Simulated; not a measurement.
# Direct or indirect: MgIn2O4 (Fd-3m)

```cif
data_structure
_symmetry_space_group_name_H-M 'Fd-3m:1'
_symmetry_Int_Tables_number 227
_cell_length_a 9.0597
_cell_length_b 9.0597
_cell_length_c 9.0597
_cell_angle_alpha 90.000
_cell_angle_beta 90.000
_cell_angle_gamma 90.000
_cell_volume 743.60
loop_
_atom_site_label
_atom_site_type_symbol
_atom_site_symmetry_multiplicity
_atom_site_Wyckoff_symbol
_atom_site_fract_x
_atom_site_fract_y
_atom_site_fract_z
_atom_site_occupancy
In1 In 16 c 0.87500 0.87500 0.12500 1
Mg1 Mg 8 b 0.00000 0.00000 0.50000 1
O1 O 32 e 0.36912 0.13088 0.13088 1
```

Method: PBEsol, independent particles, without spin-orbit coupling, line width 0.1 eV (Gaussian). The band structure gives a fundamental gap of 1.73 eV. The spectrum of vertical transitions near the edge:

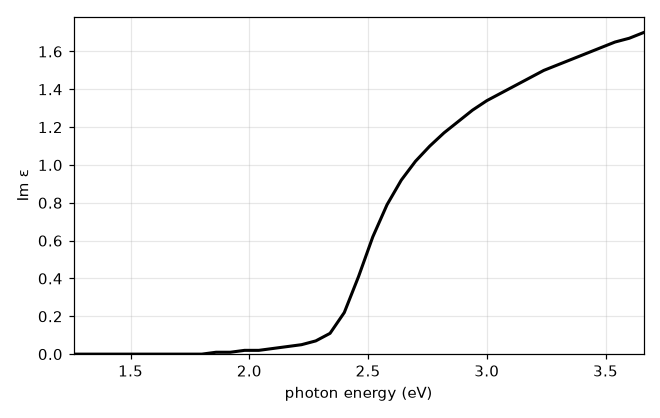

Is the gap direct or indirect, and about where do vertical transitions set in?

Direct: the band path has its least direct gap at the fundamental one, 1.73 eV, and the curves rise from there. Lines are broadened by 0.1 eV, which spreads the edge. Along the first axis the transitions at the gap are weak, so the curve there climbs slowly.

What the underlying runs cost (PBEsol, MgIn2O4, 14 atoms, k-mesh 4×4×4, cutoff 420 eV), all on 8 threads of Intel Xeon 6975P-C (Granite Rapids), shared host:

| run | dense mesh | wall time |
| --- | --- | --- |
| SCF and bands | – | 3.9 s |
| SCF and optical response | 4×4×4 | 16 s |

[Logs are printed without paths, hosts, clocks, repeated set-up lines and the standing remarks that a program may print on its own settings, such as how far it seeks lower states.]
